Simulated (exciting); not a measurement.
Consider K2HfF6, space group P-62m.

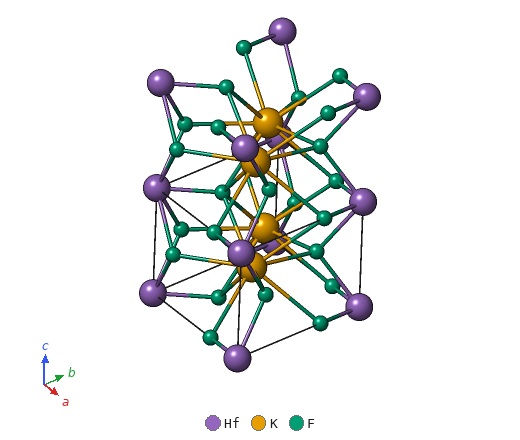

The structure (hafnium purple, potassium orange, fluorine teal). 1×1×2 cells are drawn. Some periodic images of atoms are drawn too.

```xyz
9
Lattice="6.5204 0.0000 0.0000 -3.2602 5.6469 0.0000 0.0000 0.0000 3.5002" Properties=species:S:1:pos:R:3 pbc="T T T"
Hf    0.0000    0.0000    0.0000
K     0.0000    3.7646    1.7501
K     3.2602    1.8823    1.7501
F    -2.2228    3.8501    0.0000
F     1.0374    1.7968    0.0000
F     4.4457    0.0000    0.0000
F     1.4108    0.0000    1.7501
F     2.5548    4.4251    1.7501
F    -0.7054    1.2218    1.7501
```

Absorber: atom 7, with 2 Hf at 2.25 Å and 2 K at 2.64 Å (distorted tetrahedral, site symmetry m2m). Method: exciting, all-electron LAPW+lo, LDA, exchange and screened direct term (singlet BSE), 2×2×4 shifted k points, 58 conduction bands, |G+q| up to 3 bohr⁻¹, full RPA screening with nempty = 92, Lorentzian half width 0.45 eV.

Question: Predict the F K near-edge structure at this level.

Bound core exciton? Yes on this mesh: the first bright state (over 5 % of the brightest) lies at -2.21 eV from the Kohn–Sham onset and at -2.71 eV from the lowest bare transition of its own mesh. Maxima (height): -1.7 eV (1.00), 1.4 eV (0.33), 4.6 eV (0.29), 8.3 eV (0.29), 9.6 eV (0.29) and 15.3 eV (0.17).

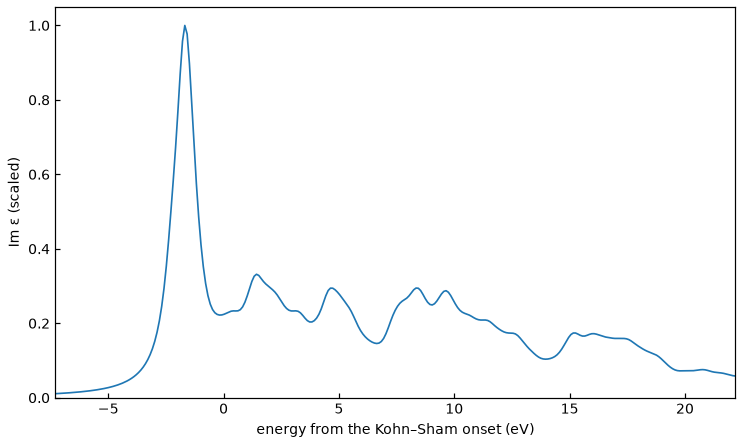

Energy from the Kohn–Sham onset, core level to the lowest empty state found on the meshes used; Im ε in relative units.

With 16 k points the binding energies are rough, and fine structure above the first lines is partly noise of the mesh. The kernel cutoff is low for a compact core orbital, so the effect of exchange is a lower bound. The zero comes from the unshifted 3×3×4 ground-state mesh; it is exact only where the band minimum lies on that mesh. The structure is a Materials Project entry, computed there, and may be a hypothetical form.

Measured cost of this study's runs, whether or not they are used above (exciting, LDA, LAPW, K2HfF6, 9 atoms), all on 2 MPI ranks of Arm Neoverse V2, shared host:

| run | k-mesh | empty bands | runs | wall time |
| --- | --- | --- | --- | --- |
| SCF | 3×3×4 | – | 2 | 4 to 4.5 min each |
| core-level BSE | 2×2×4 | 58 | 1 | 20 min |

Each time is that of one step. Some steps read the files of earlier runs, which need not all be listed here.

[Banner, clock and machine lines of the logs are left out without a mark of their own.]

[Logs are printed without paths, hosts, clocks, repeated set-up lines and the standing remarks that a program may print on its own settings, such as how far it seeks lower states.]

[Hosts, paths, dates, database ids (printed as entryN), source tags and the programs' standing remarks are cut or masked in the printed files.]
